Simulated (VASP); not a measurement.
# The band structure of CsAuBr₃, by element

CsAuBr₃ in the tetragonal space group I4/mmm, with a = 7.759 Å and c = 11.308 Å. A TPSS calculation by VASP (3 × 3 × 3 k-points). The size of the dots shows how much of each state lies on each element, as shares of the weight projected on atoms.

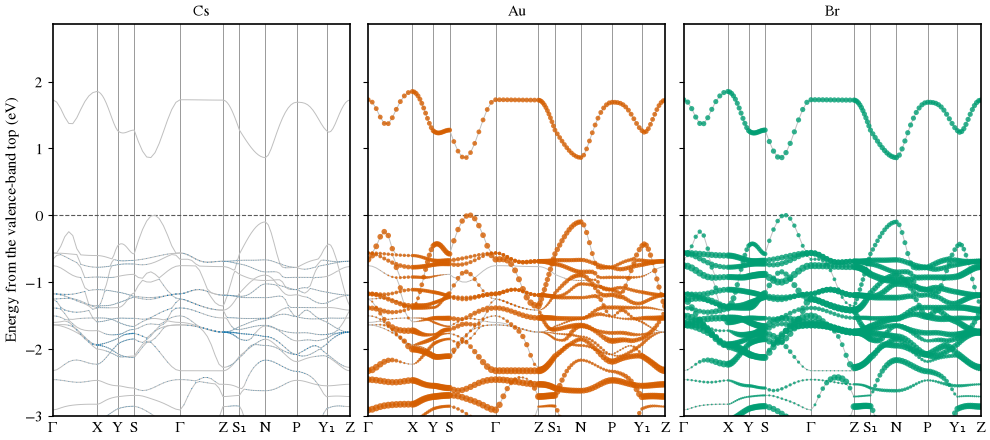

At the valence-band top, between S and Γ (about 45 % of the way from S), 60 % of the weight lies on Au and 40 % on Br. At the conduction-band bottom, at N, 57 % of the weight lies on Br and 43 % on Au. On the lines shown, the highest filled state is between S and Γ (about 45 % of the way from S), the lowest empty one at N. That makes an indirect gap of 0.86 eV. Vertical transitions start at 0.88 eV, between S and Γ (about 36 % of the way from S). The run leaves out spin–orbit coupling, which for Au splits and shifts bands noticeably.

Cost of the run (VASP, SCF and bands, TPSS, CsAuBr3, 10 atoms, k-mesh 3×3×3, cutoff 400 eV): 6.7 min of wall time on 8 MPI ranks of Intel Xeon 6975P-C (Granite Rapids), shared host.
